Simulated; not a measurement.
## Where V_F (site 2) puts its levels in the gap of SnF4 (I4/mmm)

Wanted: the transition levels of a vacancy in SnF4 (I4/mmm), from a cell of 40 host atoms with 1 F taken out.

Method: place-levels on PBE0 form with 0.391 exact exchange runs: charge-transition levels and formation energies with image-charge correction and potential alignment at the atomic sites.

## 1. The structure

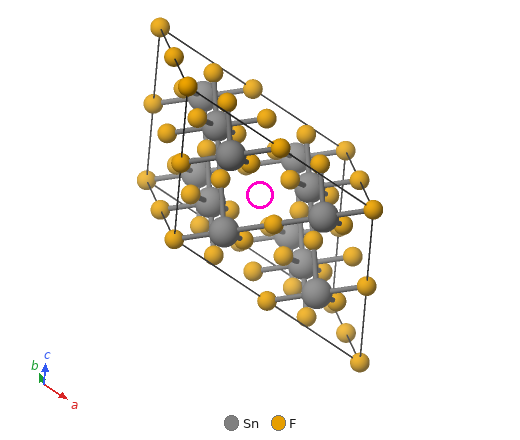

The cell as given, slightly off an axis (tin grey, fluorine orange). A ring marks the centre wherever it is empty. Bonds to atoms that aren't drawn are left out. Some periodic images of atoms are drawn too.

The cell holds 39 atoms: 8 Sn and 31 F. Its edges and angles: a = 9.486 Å, b = 9.486 Å, c = 9.486 Å, α = 129.6°, β = 129.6°, γ = 74.1°. It derives from SnF4 (space group I4/mmm). Nearest the centre at fractional (0.250, 0.500, 0.250): Sn35 at 2.02 Å, Sn11 at 2.02 Å, F39 at 2.76 Å, F7 at 2.76 Å, F21 at 2.76 Å, F14 at 2.76 Å, F16 at 2.78 Å, F5 at 2.78 Å.

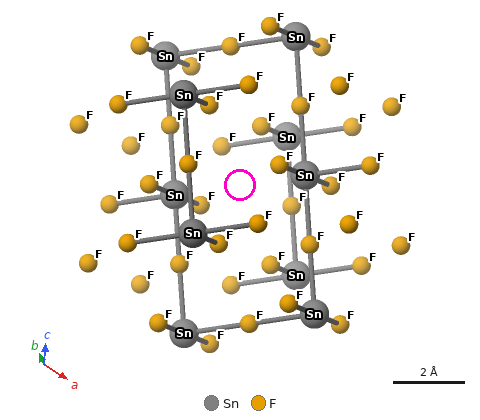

The atoms within 5 Å of the centre. A ring marks the centre wherever it is empty. Bonds to atoms that aren't drawn are left out.

Coordinates:

```xyz
39
Lattice="-4.0413 4.0413 7.5705 4.0413 -4.0413 7.5705 4.0413 4.0413 -7.5705" Properties=species:S:1:pos:R:3 pbc="T T T"
Sn    0.0000    0.0000    0.0000
F     0.0000    0.0000    5.6882
F     0.0000    2.0207    0.0000
F     2.0207    0.0000    0.0000
F     0.0000    0.0000    1.8823
Sn    2.0207    2.0207   -3.7853
F     2.0207    2.0207    1.9029
F     2.0207    4.0413   -3.7853
F     4.0413    2.0207   -3.7853
F     2.0207    2.0207   -1.9029
Sn    2.0207   -2.0207    3.7853
F     2.0207   -2.0207    9.4735
F     4.0413   -2.0207    3.7853
F     2.0207   -2.0207    5.6676
Sn    4.0413    0.0000    0.0000
F     4.0413    0.0000    5.6882
F     4.0413    2.0207    0.0000
F     6.0620    0.0000    0.0000
F     4.0413    0.0000    1.8823
Sn   -2.0207    2.0207    3.7853
F    -2.0207    2.0207    9.4735
F    -2.0207    4.0413    3.7853
F     0.0000    2.0207    3.7853
F    -2.0207    2.0207    5.6676
Sn    0.0000    4.0413    0.0000
F     0.0000    4.0413    5.6882
F     0.0000    6.0620    0.0000
F     2.0207    4.0413    0.0000
F     0.0000    4.0413    1.8823
Sn    0.0000    0.0000    7.5705
F     0.0000    0.0000   13.2587
F     0.0000    2.0207    7.5705
F     2.0207    0.0000    7.5705
F     0.0000    0.0000    9.4529
Sn    2.0207    2.0207    3.7853
F     2.0207    2.0207    9.4735
F     2.0207    4.0413    3.7853
F     4.0413    2.0207    3.7853
F     2.0207    2.0207    5.6676
```

Known beforehand: the electronic dielectric constant, 2.56, and the static one, (12.48, 12.48, 4.33), computed on the host (DFPT, PBEsol).

The cell's shortest repeat is 8.1 Å.

## 2. The runs of each charge state

Levels follow from differences of total energies between charge states.

The cell holds 1 electron more than the neutral one, with a uniform background that keeps it neutral on the whole.

One of the inputs; charge, spin and start change from state to state.

Input file qm1.ideal/input.yaml:

```yaml
crystal:
  lattice:
    - [-2.02066583, 2.02066583, 3.78527086]
    - [2.02066583, -2.02066583, 3.78527086]
    - [2.02066583, 2.02066583, -3.78527086]
  atoms:
    - { symbol: Sn, position: [0.0, 0.0, 0.0] }
    - { symbol: F, position: [0.75136, 0.75136, 0.0] }
    - { symbol: F, position: [0.5, 0.0, 0.5] }
    - { symbol: F, position: [0.0, 0.5, 0.5] }
    - { symbol: F, position: [0.24864, 0.24864, 0.0] }
  supercell: [2, 2, 2]
  defects: [{ vacancy: 12 }]
total_charge: -1
basis:
  ecutwfc: 420
  xc_grid: 2
hamiltonian:
  xc: lda
kpoints:
  mp_grid: { grid: [1, 1, 1] }
scf:
  occupations: { method: fermi_dirac, width: 0.01 }
  max_iter: 60
output:
  forces: true
  charged_corrections:
    epsilon: 2.56
    static_epsilon: [12.48, 12.48, 4.33]
    defect_position: [0.25, 0.5, 0.25]
  eigenvalues: true
checkpoint:
  write: "../qm1.ideal.run"
  compress: false
  write_wavefunctions: false
  write_every: 100000
```

The run is started by

```
dft run input.yaml --threads 4 --pin off --max-ram 9420MiB --backend cpu --events-out ev --progress --plain --runs-dir out
```

Exact exchange opens the gap and lessens the self-interaction that spreads bound carriers; this run is a single point, since a relaxation would cost many times more.

The run of this state that the levels use, under PBE0 form with 0.391 exact exchange:

Input file qm1.hyb/input.yaml:

```yaml
crystal:
  checkpoint: "../qm1.relax.run"
  host: checkpoint
total_charge: -1
basis:
  ecutwfc: 420
  xc_grid: 2
hamiltonian:
  xc: { preset: pbe0, exx: 0.391 }
kpoints:
  mp_grid: { grid: [1, 1, 1] }
scf:
  occupations: { method: fixed }
  max_iter: 60
output:
  forces: true
  charged_corrections:
    epsilon: 2.56
    static_epsilon: [12.48, 12.48, 4.33]
    defect_position: [0.25, 0.5, 0.25]
  eigenvalues: true
  eigenstates: { localisation: true }
  populations: true
checkpoint:
  write: "../qm1.hyb.run"
  compress: false
  write_wavefunctions: false
  write_every: 100000
```

First single points under LDA at the zone centre alone; times on 4 threads of Arm Neoverse V1, shared host:

| charge | moment (μB) | occupations | outcome | time |
| --- | --- | --- | --- | --- |
| −1 | 0 | fermi-dirac | converged | 3.4 s |
| 0 | 1 | fermi-dirac | converged | 7 s |

Relaxations under LDA at the zone centre alone; times on 4 threads of Arm Neoverse V1, shared host:

| charge | moment (μB) | occupations | outcome | steps | largest displacement against the far atoms (Å) | time |
| --- | --- | --- | --- | --- | --- | --- |
| −1 | 0 | fixed | converged | 11 | 0.67 | 26 s |
| 0 | 1 | fixed | converged | 14 | 0.39 | 56 s |

Single points under PBE0 form with 0.391 exact exchange at the zone centre alone; times on 4 threads of Arm Neoverse V1, shared host:

| charge | moment (μB) | occupations | outcome | time |
| --- | --- | --- | --- | --- |
| −1 | 0 | fixed | converged | 69 s |
| 0 | 1 | fixed | converged | 2.5 min |

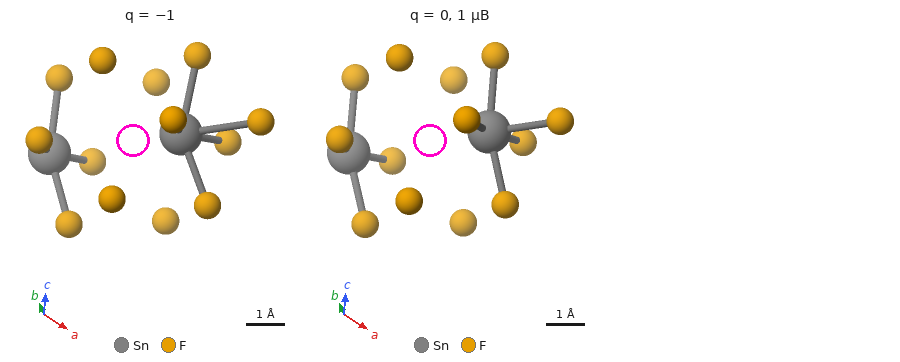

The structures near the centre after relaxation with LDA, by charge. A ring marks the centre wherever it is empty. Bonds to atoms that aren't drawn are left out.

Distances (Å) from the ideal centre to the nearest atoms after relaxation with LDA:

| charge | moment (μB) | 1. | 2. | 3. | 4. | 5. | 6. |
| --- | --- | --- | --- | --- | --- | --- | --- |
| −1 | 0 | Sn 1.40 | Sn 2.44 | F 2.65 | F 2.65 | F 2.66 | F 2.67 |
| 0 | 1 | Sn 1.72 | Sn 2.36 | F 2.59 | F 2.60 | F 2.68 | F 2.69 |

## 3. Placing the levels, LDA, the zone centre alone

Input file levels.ideal.yaml:

```yaml
host:
  run: host.ideal.run
states: [qm1.ideal.run, q0_M1.ideal.run]
chemical_potentials:
  F:
    energy: -790.693682
    dataset: <sha256 of the dataset>
```

The run is started by

```
dft place-levels levels.ideal.yaml -- --threads 4 --pin off --max-ram 9420MiB
```

Numbers of over 12 decimals in the logs are rounded to 6 here.

The program printed:

```text
(0/-1) 3.328 eV above the valence edge (+3.405 eV without the band-filling correction), 0.000 eV under the conduction edge; its two readings part by 0.228 eV
formation energy of charge 0: +4.794 eV with the Fermi level at the valence edge
formation energy of charge -1: +8.121 eV with the Fermi level at the valence edge
  edges by lda, gap 3.328 eV; the host is sampled to repeats of 8.08 Å
[... the lines on each state left out ...]
```

Wall time 0.07 s (4 threads of Arm Neoverse V1, shared host).

Under LDA the gap is 3.33 eV, (0/−1) 3.33 (with band filling) eV.

## 4. place-levels, LDA, the zone centre alone

levels.relax.yaml is levels.ideal.yaml with these lines changed:

```diff
-  run: host.ideal.run
-states: [qm1.ideal.run, q0_M1.ideal.run]
+  run: host.relax.run
+states: [qm1.relax.run, q0_M1.relax.run]
```

The run is started by

```
dft place-levels levels.relax.yaml -- --threads 4 --pin off --max-ram 9420MiB
```

The program printed:

```text
(0/-1) 2.819 eV above the valence edge, 0.509 eV under the conduction edge
formation energy of charge 0: +4.627 eV with the Fermi level at the valence edge
formation energy of charge -1: +7.446 eV with the Fermi level at the valence edge
  edges by lda, gap 3.327 eV; the host is sampled to repeats of 8.08 Å
[... the lines on each state left out ...]
```

The job ended after 0.08 s (4 threads of Arm Neoverse V1, shared host).

Under LDA the gap is 3.33 eV, (0/−1) 2.82 eV.

## 5. place-levels, LDA, one point at (¼, ¼, ¼)

The energy is taken again at one point at (¼, ¼, ¼), on the same structure.

qm1.quarter/input.yaml, as its differences from qm1.hyb/input.yaml of step 2:

```diff
@@ -8,5 +8,5 @@
 hamiltonian:
-  xc: { preset: pbe0, exx: 0.391 }
+  xc: lda
 kpoints:
-  mp_grid: { grid: [1, 1, 1] }
+  mp_grid: { grid: [1, 1, 1], shift: [0.25, 0.25, 0.25] }
 scf:
@@ -24,3 +24,3 @@
 checkpoint:
-  write: "../qm1.hyb.run"
+  write: "../qm1.quarter.run"
   compress: false
```

It took 8.8 s on 4 threads; peak memory 0.83 GiB.

levels.quarter.yaml is levels.relax.yaml with these lines changed:

```diff
-  run: host.relax.run
-states: [qm1.relax.run, q0_M1.relax.run]
+  run: host.quarter.run
+states: [qm1.quarter.run, q0_M1.quarter.run]
+geometry_from:
+  qm1.quarter.run: qm1.relax.run
+  q0_M1.quarter.run: q0_M1.relax.run
+  host.quarter.run: host.relax.run
```

The run is started by

```
dft place-levels levels.quarter.yaml -- --threads 4 --pin off --max-ram 9420MiB
```

The program printed:

```text
[...]
formation energy of charge 0: +5.217 eV with the Fermi level at the valence edge
formation energy of charge -1: +8.571 eV with the Fermi level at the valence edge
  edges by lda, gap 3.354 eV; the host is sampled to repeats of 11.43 Å
[... the lines on each state left out ...]
```

Elapsed: 0.14 s, on 4 threads of Arm Neoverse V1, shared host.

Under LDA the gap is 3.35 eV, (0/−1) 3.35 (with band filling) eV; the stage before (LDA, at other k-points) gave a gap of 3.33 eV and levels within 0.53 eV of these.

## 6. place-levels, LDA, a 2×2×2 shifted mesh

The energy is taken again at a 2×2×2 shifted mesh, on the same structure.

Input file qm1.mesh/input.yaml:

```yaml
crystal:
  checkpoint: "../qm1.relax.run"
  host: checkpoint
total_charge: -1
basis:
  ecutwfc: 420
  xc_grid: 2
hamiltonian:
  xc: lda
kpoints:
  mp_grid: { grid: [2, 2, 2], shift: [0.5, 0.5, 0.5] }
scf:
  occupations: { method: fixed }
  max_iter: 60
output:
  forces: true
  charged_corrections:
    epsilon: 2.56
    static_epsilon: [12.48, 12.48, 4.33]
    defect_position: [0.25, 0.5, 0.25]
  eigenvalues: true
checkpoint:
  write: "../qm1.mesh.run"
  compress: false
  write_wavefunctions: false
  write_every: 100000
```

Elapsed: 29 s, on 4 threads; peak memory 2 GiB.

Input file levels.mesh.yaml:

```yaml
host:
  run: host.mesh.run
states: [qm1.mesh.run, q0_M1.mesh.run]
geometry_from:
  qm1.mesh.run: qm1.relax.run
  q0_M1.mesh.run: q0_M1.relax.run
  host.mesh.run: host.relax.run
chemical_potentials:
  F:
    energy: -790.693682
    dataset: <sha256 of the dataset>
```

The run is started by

```
dft place-levels levels.mesh.yaml -- --threads 4 --pin off --max-ram 9420MiB
```

The program printed:

```text
(0/-1) 3.340 eV above the valence edge, 0.003 eV under the conduction edge
formation energy of charge 0: +5.039 eV with the Fermi level at the valence edge
formation energy of charge -1: +8.379 eV with the Fermi level at the valence edge
  edges by lda, gap 3.343 eV; the host is sampled to repeats of 16.17 Å
[... the lines on each state left out ...]
```

The job ended after 0.14 s (4 threads).

Under LDA the gap is 3.34 eV, (0/−1) 3.34 eV; the stage before (LDA, at other k-points) gave a gap of 3.35 eV and levels within 0.01 eV of these.

## 7. Placing the levels, LDA, a 2×2×2 Γ-centred mesh

The energy is taken again at a 2×2×2 Γ-centred mesh, on the same structure.

qm1.mesh0/input.yaml, as its differences from qm1.mesh/input.yaml of step 6:

```diff
@@ -10,3 +10,3 @@
 kpoints:
-  mp_grid: { grid: [2, 2, 2], shift: [0.5, 0.5, 0.5] }
+  mp_grid: { grid: [2, 2, 2] }
 scf:
@@ -22,3 +22,3 @@
 checkpoint:
-  write: "../qm1.mesh.run"
+  write: "../qm1.mesh0.run"
   compress: false
```

Run time: 24 s. Hardware: 4 threads; peak memory 2.2 GiB.

Input file levels.mesh0.yaml:

```yaml
host:
  run: host.mesh0.run
states: [qm1.mesh0.run, q0_M1.mesh0.run]
geometry_from:
  qm1.mesh0.run: qm1.relax.run
  q0_M1.mesh0.run: q0_M1.relax.run
  host.mesh0.run: host.relax.run
chemical_potentials:
  F:
    energy: -790.693682
    dataset: <sha256 of the dataset>
```

The run is started by

```
dft place-levels levels.mesh0.yaml -- --threads 4 --pin off --max-ram 9420MiB
```

The program printed:

```text
[...]
formation energy of charge 0: +5.048 eV with the Fermi level at the valence edge
formation energy of charge -1: +8.391 eV with the Fermi level at the valence edge
  edges by lda, gap 3.343 eV; the host is sampled to repeats of 16.17 Å
[... the lines on each state left out ...]
```

The job ended after 0.14 s (4 threads).

Under LDA the gap is 3.34 eV, (0/−1) 3.34 (with band filling) eV; the stage before (LDA, at other k-points) gave a gap of 3.34 eV and levels within 0.00 eV of these.

## 8. Levels against the band edges, PBE0 form with 0.391 exact exchange

A charged cell interacts with its images and the background, and its potential has another zero than the host's. place-levels removes the first by a point-charge model, screened by the static dielectric constant since the ions have relaxed around the charge, and the second by comparing potentials at atoms far from the defect.

The host is a run of the defect-free crystal in the same cutoffs, grids and k-points, so that basis and sampling errors cancel in part in the differences. The host is run in a cell of 5 atoms on a matching mesh. Its band edges are searched through the zone by a band path, so the gap is smaller than, or equal to, that on the mesh.

Input file levels.hyb.yaml:

```yaml
host:
  run: host.hyb.run
states: [qm1.hyb.run, q0_M1.hyb.run]
geometry_from:
  qm1.hyb.run: qm1.relax.run
  q0_M1.hyb.run: q0_M1.relax.run
  host.hyb.run: host.relax.run
```

The run is started by

```
dft place-levels levels.hyb.yaml -- --threads 4 --pin off --max-ram 9420MiB
```

The program printed:

```text
(0/-1) 6.674 eV above the valence edge, 1.638 eV under the conduction edge
  edges by {"exchange":"pbe","correlation":"pbe","exx":{"coeff":0.391,"omega":null}}, gap 8.312 eV; the host is sampled to repeats of 8.08 Å
  the defect's cells are sampled to repeats of 8.08 Å, like sampling
  charge 0: +0.000 eV for its dipole among its images, +0.175 omitted
  charge -1: -73289.5558 eV with its correction of +0.495 eV, at epsilon [12.48, 12.48, 4.33], aligned at sites: -0.2239 eV, mean over 23 atomic sites at or beyond 4.04 Å from the defect at [0.2500, 0.5000, 0.2500], with -0.050868 for the charge's moments and [...]
  of the host: a hybrid's levels can ripple along a path where its exchange mesh is coarse, and an extremum then takes the crest, of which none of its warnings tells: converge the edges in the exchange mesh (kpoints.mp_grid)
  of states[1] (q0_M1.hyb.run): its only k-point is the zone centre, where a defect's energies can be off by tenths of an eV or more: see "From the zone centre to a mesh" in the quickstart; [...]
  of states[0] (qm1.hyb.run): how wide its charge is, is not read beside other atoms or cores, and a band state would take no correction. [...]
```

Run time: 0.15 s. Hardware: 4 threads.

Under PBE0 form with 0.391 exact exchange the gap is 8.31 eV, (0/−1) 6.67 eV; the stage before (LDA, at other k-points) gave a gap of 3.34 eV and levels within 3.33 eV of these.

Levels between the charges placed, in eV above the valence top:

|  | gap (eV) | (0/−1) |
| --- | --- | --- |
| PBE0 form with 0.391 exact exchange | 8.31 | 6.67 |

Corrections by state:

| charge | moment (μB) | image terms and alignment (eV) | band filling (eV) | ε used | over the lowest of its charge, as the program ranks them, band filling apart (eV) |
| --- | --- | --- | --- | --- | --- |
| 0 | 1.0 | 0.000 | - | - | 0.000 |
| −1 | 0.0 | 0.495 | - | principal values (4.33, 12.48, 12.48) | 0.000 |

From the program's caveats on the states, each cut to its opening words:

- charge 0 (1 μB), −1: its only k-point is the zone centre, where a defect's energies can be off by tenths of an eV or more
- charge 0 (1 μB): its alignment with the host at atomic sites is doubtful: the mean over the far sites moves by -0.1085 eV from their farther parts to their nearer, more than [...]
- charge 0 (1 μB): the far atoms show a dipole or second moment of the defect's charge, for which the correction takes or leaves out 0.175 eV: further moments aren't read, and [...]
- charge 0 (1 μB): its sublattices stand up to 0.0296 Å off the host's, which by the two runs' forces adds about +0.06 eV to its energy against the host's, and moves the band [...]
- charge 0 (1 μB): its displacements don't fall off away from the defect: farther atoms stand 0.048 Å off the host's places
- charge 0 (1 μB): flagged: stability check not made
- charge −1: how wide its charge is, is not read beside other atoms or cores, and a band state would take no correction
- charge −1: the host's ions (past the first shell or, of a walk that freed a part, those that it held) aren't shown at rest: they stand up to 0.344 Å off their sites, 0.46 [...]
- charge −1: the far atoms show a dipole or second moment of the defect's charge, for which the correction takes or leaves out 0.418 eV: further moments aren't read, and [...]
- charge −1: its sublattices stand up to 0.0353 Å off the host's, which by the two runs' forces adds about +0.08 eV to its energy against the host's, and moves the band [...]
- charge −1: its displacements don't fall off away from the defect: farther atoms stand 0.05 Å off the host's places

Charge transition levels, in eV, zero at the valence-band top of the host:

|  | conduction bottom | valence top |
| --- | --- | --- |
| V_F2 | 8.31 | 0.00 |

|  | level | energy (eV) |
| --- | --- | --- |
| V_F2 | (0/−1) | 6.67 |

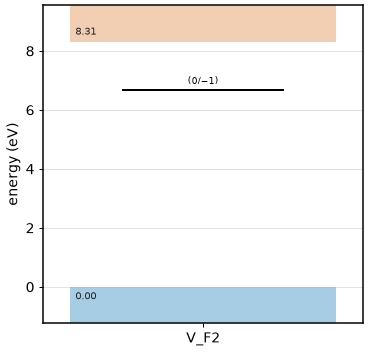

Charge transition levels. Shaded: valence and conduction bands.

## 9. The ladder

Levels between neighbouring charges, in eV above each run's own valence top:

|  | gap (eV) | (0/−1) | CPU time a state at this stage (restarts are quicker than cold starts) |
| --- | --- | --- | --- |
| LDA on ideal sites, zone centre alone | 3.33 | 3.33 | 19 s |
| LDA, zone centre alone (relaxations) | 3.33 | 2.82 | 2.6 min |
| LDA, (¼, ¼, ¼) | 3.35 | 3.35 | 59 s |
| LDA, 2×2×2 shifted mesh | 3.34 | 3.34 | 3 min |
| LDA, 2×2×2 Γ-centred mesh | 3.34 | 3.34 | 2.5 min |
| PBE0 form with 0.391 exact exchange on LDA structures, zone centre alone | 8.31 | 6.67 | 6.7 min |

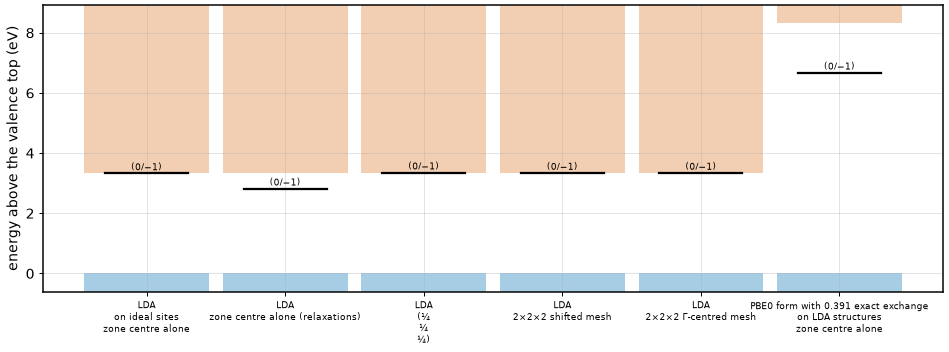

Levels between stable charges at each rung, each against its own band edges (shaded).

## 10. Results

* gap of the host: 8.31 eV (PBE0 form with 0.391 exact exchange)
* level (0/minus 1): 6.67 eV above the valence top
* lowest of the charges placed, just above the valence top (0.02 eV): 0
* lowest of the charges placed, just below the conduction bottom (0.02 eV): −1

What this shows: Of the charges placed (−1 and 0), the lowest changes at 6.67 eV (0/−1) above the valence top, in a gap of 8.31 eV. Charges above 0 and below −1 were not placed, so these runs say nothing of levels that involve them. States placed: 0 at 1 μB; −1 at 0 μB. Other spin states or structures, where not listed, weren't placed. Under LDA, the change of sampling (the zone centre alone against a 2×2×2 shifted mesh) moves a level by 0.52 eV, which is the scale of doubt on levels at the coarser sampling. The program doubts the alignment of potentials for at least one state, a sign that the cell is small. What this leaves open: sampling at the zone centre alone can move energies of charged and open-shell states by tenths of an eV or more in cells of this size; the images are only 8.1 Å apart; spin–orbit coupling, which can matter with heavy atoms, is left out; the structures are those of LDA; force components of up to 1.09 eV/Å remain in a run at the final settings.

[Logs are printed without paths, hosts, clocks, repeated set-up lines and the standing remarks that a program may print on its own settings, such as how far it seeks lower states.]

[Hosts, paths, dates, database ids (printed as entryN), source tags and the programs' standing remarks are cut or masked in the printed files.]

[Where a table of states has a column of steps, it counts the stored structures, which are thinned; the runs took as many ionic steps or more.]

[A defect's name tells the site on which it was built; relaxed atoms can leave that site.]

[For some hosts the program warned that the k-mesh of the response run may be too coarse for force constants and the static dielectric constant; such warnings are not shown here.]
